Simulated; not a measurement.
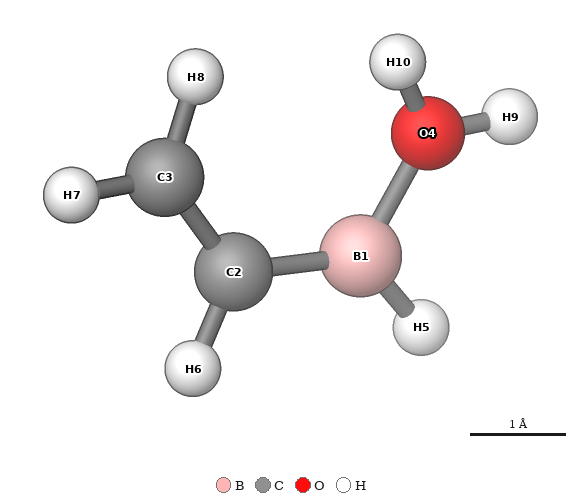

**Figure 1.** The structure as given in the input (ball-and-stick view, seen at a tilt; atoms are numbered from 1 in the order of the input). Bond lengths as drawn: B–C 1.52 Å, B–H 1.20 Å, B–O 1.48 Å, C–C 1.36 Å, C–H 1.10 to 1.11 Å and H–O 0.98 to 0.99 Å.

Run report: C2H6BO (charge +1), geometry relaxation

C2H6BO, charge +1, computed with RKS PBE0-D4/def2-TZVP.

Figures and captions count atoms from 1; the log counts them from 0 in places.

**The input**
```yaml
crystal:
  periodic: [false, false, false]
  atoms:
    - {symbol: B, position_ang: [-0.092119, 0.497181, -0.643734]}
    - {symbol: C, position_ang: [-0.207477, -1.014209, -0.583787]}
    - {symbol: C, position_ang: [-0.060139, -1.778638, 0.531581]}
    - {symbol: O, position_ang: [0.447843, 1.209378, 0.534695]}
    - {symbol: H, position_ang: [-0.369348, 1.280640, -1.513754]}
    - {symbol: H, position_ang: [-0.473525, -1.522470, -1.527633]}
    - {symbol: H, position_ang: [-0.185690, -2.874475, 0.511118]}
    - {symbol: H, position_ang: [0.170624, -1.365149, 1.533075]}
    - {symbol: H, position_ang: [0.526152, 2.189994, 0.562413]}
    - {symbol: H, position_ang: [0.782066, 0.760706, 1.347266]}
basis:
  gaussian: {orbitals: def2-TZVP}
total_charge: 1
hamiltonian: {xc: pbe0, dispersion: d4}
relax: {f_tol: 0.005, max_steps: 200}
```

Command:
```bash
dft run in.yaml --threads 2 --pin off --events-out ev --progress --plain --max-ram 4352MiB
```

**Log**
```
Functional definition: PBE0
  name "PBE0"
  cite "Adamo & Barone, J. Chem. Phys. 110, 6158 (1999) doi:10.1063/1.478522"
  cite "Perdew, Burke & Ernzerhof, Phys. Rev. Lett. 77, 3865 (1996) doi:10.1103/PhysRevLett.77.3865"
  parent pbe
  parameter a = 0.25
  parameter kappa = 0.804
  parameter beta = 0.06672455060314922
  exchange = (1 - a)*pbe_x(kappa = kappa, mu = beta*pi^2/3) + a*exact_x
  correlation = pbe_c(beta = beta)
944 factors; their error is unknown
mean field evaluation 1: about -4870.0150 eV, gradient 8.3e1 eV
mean field evaluation 2: about -4864.0526 eV, gradient 9.8e1 eV
mean field evaluation 4: about -4883.2454 eV, gradient 4.7e0 eV
mean field evaluation 8: about -4883.2919 eV, gradient 1.4e-1 eV
mean field evaluation 16: about -4883.2879 eV, gradient 6.5e-5 eV
mean field -4883.28787212 eV, -179.4575192891 hartree, gradient 1.1e-5 eV, S^2 0.000000; 0 other end points of the search recorded, 0 dependent functions left out
the calculation of the forces begins
reference -4883.28790094 eV, -179.4575203480 hartree; 15, 15 occupied and 145, 145 virtual orbitals, 944 factors
relax step   1: F+E_penalty+E_count = -4883.38897701 eV  Δ(F+E_penalty+E_count) = +0.000e0 eV  max|allowed force component| = 6.467e-1 eV/Å  Δτ_max = 0.0000 Å  (28 SCF iters, accepted)
these checks for a lower state are left out or cut short: starts, cluster_reference, orbital_swaps, neighbouring_geometries, increment
944 factors; their error is unknown
mean field -4883.33307916 eV, -179.4591806173 hartree, gradient 9.7e-6 eV, S^2 0.000000; 0 other end points of the search recorded, 0 dependent functions left out
[... from here on the field's lines of each further geometry are left out, up to the last ...]
relax step   2: F+E_penalty+E_count = -4883.43465585 eV  Δ(F+E_penalty+E_count) = -4.568e-2 eV  max|allowed force component| = 1.753e-1 eV/Å  Δτ_max = 0.0302 Å  (32 SCF iters, accepted)
relax step   3: F+E_penalty+E_count = -4883.43787532 eV  Δ(F+E_penalty+E_count) = -3.219e-3 eV  max|allowed force component| = 6.481e-2 eV/Å  Δτ_max = 0.0121 Å  (33 SCF iters, accepted)
relax step   4: F+E_penalty+E_count = -4883.43775379 eV  Δ(F+E_penalty+E_count) = +1.215e-4 eV  max|allowed force component| = 7.044e-2 eV/Å  Δτ_max = 0.0101 Å  (32 SCF iters, rejected (line search))
relax step   5: F+E_penalty+E_count = -4883.43813346 eV  Δ(F+E_penalty+E_count) = -2.581e-4 eV  max|allowed force component| = 1.582e-2 eV/Å  Δτ_max = 0.0050 Å  (32 SCF iters, accepted)
relax step   6: F+E_penalty+E_count = -4883.43818065 eV  Δ(F+E_penalty+E_count) = -4.719e-5 eV  max|allowed force component| = 9.049e-3 eV/Å  Δτ_max = 0.0039 Å  (32 SCF iters, accepted)
relax step   7: F+E_penalty+E_count = -4883.43817804 eV  Δ(F+E_penalty+E_count) = +2.609e-6 eV  max|allowed force component| = 2.079e-2 eV/Å  Δτ_max = 0.0181 Å  (31 SCF iters, rejected (line search))
relax step   8: F+E_penalty+E_count = -4883.43825729 eV  Δ(F+E_penalty+E_count) = -7.664e-5 eV  max|allowed force component| = 6.798e-3 eV/Å  Δτ_max = 0.0087 Å  (32 SCF iters, accepted)
relax step   9: F+E_penalty+E_count = -4883.43842030 eV  Δ(F+E_penalty+E_count) = -1.630e-4 eV  max|allowed force component| = 2.213e-2 eV/Å  Δτ_max = 0.0400 Å  (32 SCF iters, accepted)
relax step  10: F+E_penalty+E_count = -4883.43849083 eV  Δ(F+E_penalty+E_count) = -7.054e-5 eV  max|allowed force component| = 1.858e-2 eV/Å  Δτ_max = 0.0080 Å  (32 SCF iters, accepted)
relax step  11: F+E_penalty+E_count = -4883.43851834 eV  Δ(F+E_penalty+E_count) = -2.751e-5 eV  max|allowed force component| = 3.261e-2 eV/Å  Δτ_max = 0.0393 Å  (31 SCF iters, accepted)
relax step  12: F+E_penalty+E_count = -4883.43854953 eV  Δ(F+E_penalty+E_count) = -3.119e-5 eV  max|allowed force component| = 1.777e-2 eV/Å  Δτ_max = 0.0070 Å  (32 SCF iters, accepted)
the calculation of the forces begins
reference -4883.33678146 eV, -179.4593166740 hartree; 15, 15 occupied and 145, 145 virtual orbitals, 944 factors
relax step  13: F+E_penalty+E_count = -4883.43862944 eV  Δ(F+E_penalty+E_count) = -7.991e-5 eV  max|allowed force component| = 2.015e-3 eV/Å  Δτ_max = 0.0041 Å  (32 SCF iters, accepted)
```

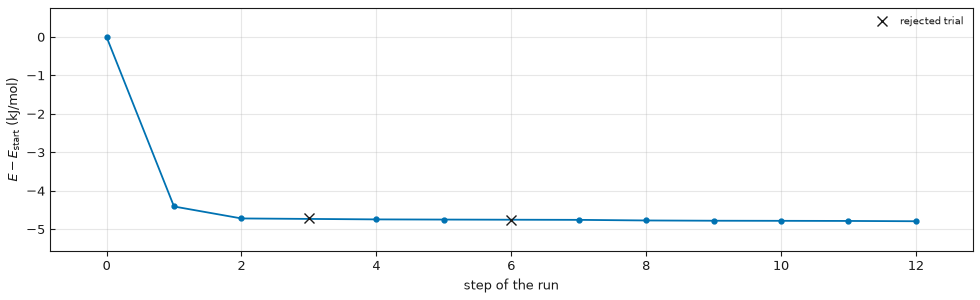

**Figure 2.** Progress of the relaxation, step by step (the first geometry is step 0 here and step 1 in the log).

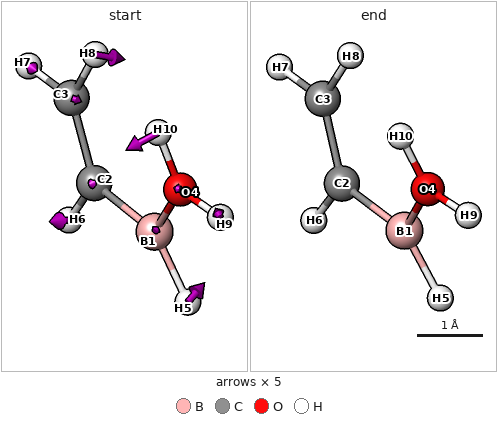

**Figure 3.** Before (left) and after (right) the relaxation, at one scale (ball-and-stick view, seen at a tilt). The pink arrows give the displacements, magnified 5 times. The atom that moves furthest after the best rigid fit is H10 (0.12 Å). By element the largest moves are H 0.12 Å, C 0.04 Å, O 0.03 Å, B 0.02 Å. Distances before and after: B1–H5 1.203 → 1.182 Å, C2–C3 1.360 → 1.340 Å, C3–H8 1.108 → 1.089 Å, C3–H7 1.103 → 1.085 Å. After 12 geometry steps the energy has fallen by 4.79 kJ/mol. The largest force component goes from 0.65 to 0.002 eV/Å. The line search rejected the trial steps at points 3, 6 (counted from 0) and went back. (Atoms are counted from 1 in the order of the input.)

```
944 factors; their error is unknown
mean field -4883.33675284 eV, -179.4593156225 hartree, gradient 9.9e-6 eV, S^2 0.000000; 1 other end points of the search recorded, 0 dependent functions left out
the calculation of the forces begins
reference -4883.33678146 eV, -179.4593166740 hartree; 15, 15 occupied and 145, 145 virtual orbitals, 944 factors
Total energy: -4883.43865805 eV, -179.4630605697 hartree
Atom 0 at    -0.111531     0.491189    -0.631125 Å, force    -0.000138     0.000731    -0.000737 eV/Å
Atom 1 at    -0.179064    -1.012828    -0.586790 Å, force     0.000233     0.000812    -0.000620 eV/Å
Atom 2 at    -0.080518    -1.747845     0.529749 Å, force     0.000382     0.000344     0.001079 eV/Å
Atom 3 at     0.455831     1.185464     0.530479 Å, force    -0.000768    -0.000331    -0.002015 eV/Å
Atom 4 at    -0.441082     1.267445    -1.459997 Å, force     0.000458    -0.000446     0.000492 eV/Å
Atom 5 at    -0.383995    -1.525913    -1.522446 Å, force    -0.000452    -0.000232    -0.000065 eV/Å
Atom 6 at    -0.180044    -2.828142     0.516054 Å, force    -0.000342    -0.000997    -0.000331 eV/Å
Atom 7 at     0.070643    -1.323362     1.521119 Å, force     0.000321     0.000687     0.000061 eV/Å
Atom 8 at     0.518010     2.152997     0.576018 Å, force    -0.000451     0.000305     0.000385 eV/Å
Atom 9 at     0.870136     0.723952     1.278179 Å, force     0.000758    -0.000873     0.001752 eV/Å
Dipole moment:     0.305510     0.736403     0.463289 e Å
```

**Trajectory as extended XYZ (Å, eV, eV/Å), 10 of the 13 frames kept, from step=1 to step=13**
```
10
Properties=species:S:1:pos:R:3:forces:R:3 step=1 energy=-4883.38898
B    -0.0921    0.4972   -0.6437   -0.0444   0.0655  -0.0871
C    -0.2075   -1.0142   -0.5838    0.0007  -0.5292   0.3443
C    -0.0601   -1.7786    0.5316   -0.0517   0.2980  -0.3346
O     0.4478    1.2094    0.5347    0.1875   0.1867   0.4064
H    -0.3693    1.2806   -1.5138    0.1243  -0.3295   0.3709
H    -0.4735   -1.5225   -1.5276    0.1446   0.2552   0.5200
H    -0.1857   -2.8745    0.5111    0.0677   0.6206  -0.0117
H     0.1706   -1.3651    1.5331   -0.1316  -0.2288  -0.5665
H     0.5262    2.1900    0.5624   -0.0541  -0.6467  -0.0310
H     0.7821    0.7607    1.3473   -0.2430   0.3083  -0.6108
10
Properties=species:S:1:pos:R:3:forces:R:3 step=2 energy=-4883.43466
B    -0.0964    0.4906   -0.6384    0.0342   0.0555   0.0160
C    -0.2063   -1.0124   -0.5806   -0.0183  -0.1348   0.0274
C    -0.0608   -1.7623    0.5255   -0.0079   0.0658  -0.0344
O     0.4430    1.1977    0.5363    0.0363   0.0349   0.0900
H    -0.3670    1.2648   -1.4974    0.0210  -0.0845   0.1014
H    -0.4648   -1.5195   -1.5119    0.0423   0.0779   0.1403
H    -0.1797   -2.8452    0.5072    0.0183   0.1610   0.0044
H     0.1608   -1.3495    1.5140   -0.0337  -0.0712  -0.1483
H     0.5245    2.1679    0.5638   -0.0194  -0.1737  -0.0215
H     0.7850    0.7508    1.3328   -0.0729   0.0691  -0.1753
10
Properties=species:S:1:pos:R:3:forces:R:3 step=4 energy=-4883.43775 accepted=F
B    -0.1001    0.4898   -0.6352    0.0704   0.0020   0.0026
C    -0.2004   -1.0115   -0.5817   -0.0207   0.0080  -0.0090
C    -0.0575   -1.7549    0.5238   -0.0616   0.0091   0.0198
O     0.4401    1.1911    0.5359   -0.0188   0.0015  -0.0094
H    -0.3717    1.2613   -1.4882   -0.0287   0.0090  -0.0031
H    -0.4559   -1.5174   -1.5081    0.0057  -0.0098  -0.0168
H    -0.1818   -2.8322    0.5101    0.0254  -0.0215  -0.0036
H     0.1523   -1.3419    1.5089    0.0225   0.0044   0.0126
H     0.5235    2.1572    0.5640   -0.0013   0.0208  -0.0050
H     0.7900    0.7413    1.3217    0.0070  -0.0235   0.0120
10
Properties=species:S:1:pos:R:3:forces:R:3 step=5 energy=-4883.43813
B    -0.0953    0.4896   -0.6372    0.0107   0.0099   0.0158
C    -0.2036   -1.0113   -0.5815   -0.0063  -0.0074  -0.0068
C    -0.0614   -1.7546    0.5247    0.0083   0.0067  -0.0028
O     0.4398    1.1912    0.5360   -0.0020   0.0052  -0.0015
H    -0.3698    1.2618   -1.4895   -0.0041  -0.0003  -0.0017
H    -0.4590   -1.5177   -1.5082    0.0017  -0.0011  -0.0011
H    -0.1795   -2.8330    0.5101   -0.0020  -0.0018   0.0027
H     0.1585   -1.3421    1.5082   -0.0045  -0.0004   0.0043
H     0.5233    2.1577    0.5643   -0.0021   0.0025  -0.0057
H     0.7854    0.7414    1.3243    0.0003  -0.0132  -0.0033
10
Properties=species:S:1:pos:R:3:forces:R:3 step=6 energy=-4883.43818
B    -0.0963    0.4900   -0.6368    0.0083   0.0011   0.0014
C    -0.2031   -1.0112   -0.5819   -0.0011  -0.0030  -0.0029
C    -0.0610   -1.7538    0.5247   -0.0075   0.0033   0.0006
O     0.4399    1.1905    0.5359    0.0003   0.0080   0.0040
H    -0.3718    1.2622   -1.4887   -0.0055   0.0007   0.0000
H    -0.4568   -1.5180   -1.5089    0.0022  -0.0014  -0.0014
H    -0.1789   -2.8322    0.5109    0.0025  -0.0020   0.0009
H     0.1550   -1.3405    1.5088    0.0010   0.0005   0.0022
H     0.5235    2.1569    0.5648   -0.0009   0.0019  -0.0025
H     0.7878    0.7391    1.3224    0.0007  -0.0090  -0.0023
10
Properties=species:S:1:pos:R:3:forces:R:3 step=8 energy=-4883.43826
B    -0.0978    0.4904   -0.6366    0.0040  -0.0018  -0.0028
C    -0.2014   -1.0112   -0.5829    0.0012  -0.0024   0.0024
C    -0.0628   -1.7524    0.5252   -0.0038  -0.0015   0.0032
O     0.4412    1.1894    0.5354    0.0002   0.0068   0.0028
H    -0.3780    1.2637   -1.4862   -0.0045  -0.0011   0.0004
H    -0.4503   -1.5197   -1.5102    0.0014   0.0020  -0.0032
H    -0.1779   -2.8312    0.5120    0.0003  -0.0004  -0.0009
H     0.1473   -1.3380    1.5102   -0.0002   0.0028  -0.0006
H     0.5233    2.1559    0.5661    0.0001  -0.0001   0.0006
H     0.7947    0.7358    1.3182    0.0012  -0.0042  -0.0020
10
Properties=species:S:1:pos:R:3:forces:R:3 step=9 energy=-4883.43842
B    -0.1043    0.4918   -0.6357   -0.0092  -0.0023  -0.0081
C    -0.1920   -1.0115   -0.5865    0.0080  -0.0032   0.0167
C    -0.0706   -1.7477    0.5271    0.0009  -0.0075   0.0190
O     0.4478    1.1858    0.5331    0.0066  -0.0136   0.0105
H    -0.4073    1.2692   -1.4742    0.0015  -0.0124   0.0039
H    -0.4200   -1.5260   -1.5161    0.0012   0.0146  -0.0040
H    -0.1762   -2.8276    0.5160   -0.0030   0.0047  -0.0065
H     0.1115   -1.3285    1.5163   -0.0026   0.0052  -0.0216
H     0.5214    2.1529    0.5717    0.0035  -0.0077   0.0096
H     0.8281    0.7245    1.2994   -0.0070   0.0221  -0.0195
10
Properties=species:S:1:pos:R:3:forces:R:3 step=10 energy=-4883.43849
B    -0.1057    0.4916   -0.6349   -0.0038   0.0011  -0.0075
C    -0.1898   -1.0118   -0.5865    0.0063  -0.0042   0.0125
C    -0.0722   -1.7478    0.5276   -0.0003  -0.0047   0.0164
O     0.4491    1.1859    0.5326    0.0053  -0.0133   0.0098
H    -0.4127    1.2689   -1.4719    0.0001  -0.0115   0.0041
H    -0.4138   -1.5259   -1.5171   -0.0003   0.0122  -0.0030
H    -0.1774   -2.8278    0.5160   -0.0011   0.0030  -0.0055
H     0.1051   -1.3279    1.5172   -0.0028   0.0042  -0.0177
H     0.5205    2.1531    0.5724    0.0030  -0.0052   0.0076
H     0.8353    0.7246    1.2959   -0.0064   0.0186  -0.0167
10
Properties=species:S:1:pos:R:3:forces:R:3 step=12 energy=-4883.43855
B    -0.1137    0.4912   -0.6297    0.0154   0.0048  -0.0145
C    -0.1798   -1.0127   -0.5859    0.0021  -0.0048  -0.0018
C    -0.0826   -1.7485    0.5304    0.0178   0.0080  -0.0058
O     0.4564    1.1858    0.5301    0.0020  -0.0033   0.0149
H    -0.4423    1.2662   -1.4603   -0.0036   0.0008   0.0093
H    -0.3803   -1.5245   -1.5234   -0.0109  -0.0035   0.0079
H    -0.1802   -2.8289    0.5153   -0.0018  -0.0015   0.0044
H     0.0698   -1.3237    1.5216   -0.0130  -0.0060  -0.0023
H     0.5184    2.1533    0.5757   -0.0013   0.0019  -0.0016
H     0.8726    0.7247    1.2774   -0.0068   0.0036  -0.0105
10
Properties=species:S:1:pos:R:3:forces:R:3 step=13 energy=-4883.43863
B    -0.1115    0.4912   -0.6311   -0.0001   0.0007  -0.0007
C    -0.1791   -1.0128   -0.5868    0.0002   0.0008  -0.0006
C    -0.0805   -1.7478    0.5297    0.0004   0.0003   0.0011
O     0.4558    1.1855    0.5305   -0.0008  -0.0003  -0.0020
H    -0.4411    1.2674   -1.4600    0.0005  -0.0004   0.0005
H    -0.3840   -1.5259   -1.5224   -0.0005  -0.0002  -0.0001
H    -0.1800   -2.8281    0.5161   -0.0003  -0.0010  -0.0003
H     0.0706   -1.3234    1.5211    0.0003   0.0007   0.0001
H     0.5180    2.1530    0.5760   -0.0005   0.0003   0.0004
H     0.8701    0.7240    1.2782    0.0008  -0.0009   0.0018
```

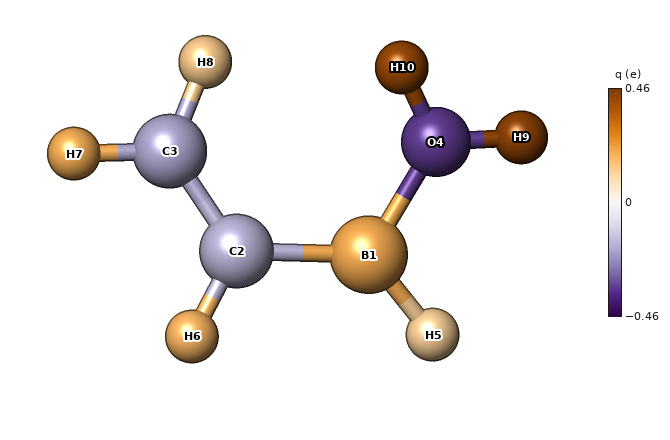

**Figure 4.** Mulliken charges, as the colour of each atom (ball-and-stick view, seen on its broad side; atoms are numbered from 1 in the order of the input). By element: B +0.20, C −0.19 to −0.16, O −0.34 and H +0.12 to +0.43 e.

**Results in brief**

```json
{"quantity": "outcome", "value": "converged"}
{"quantity": "total energy", "value": "−4883.4387 eV"}
{"quantity": "mean-field energy", "value": "−4883.3368 eV"}
{"quantity": "dispersion energy", "value": "−0.1019 eV"}
{"quantity": "SCF solution under orbital rotations", "value": "stable"}
{"quantity": "largest force (length of the vector) at the end", "value": "0.002 eV/Å"}
{"quantity": "hardware", "value": "2 threads of AMD EPYC, 23 GiB of memory available, shared host"}
{"quantity": "wall time", "value": "30 s (CPU time 57 s)"}
{"quantity": "peak memory", "value": "0.31 GiB"}
```
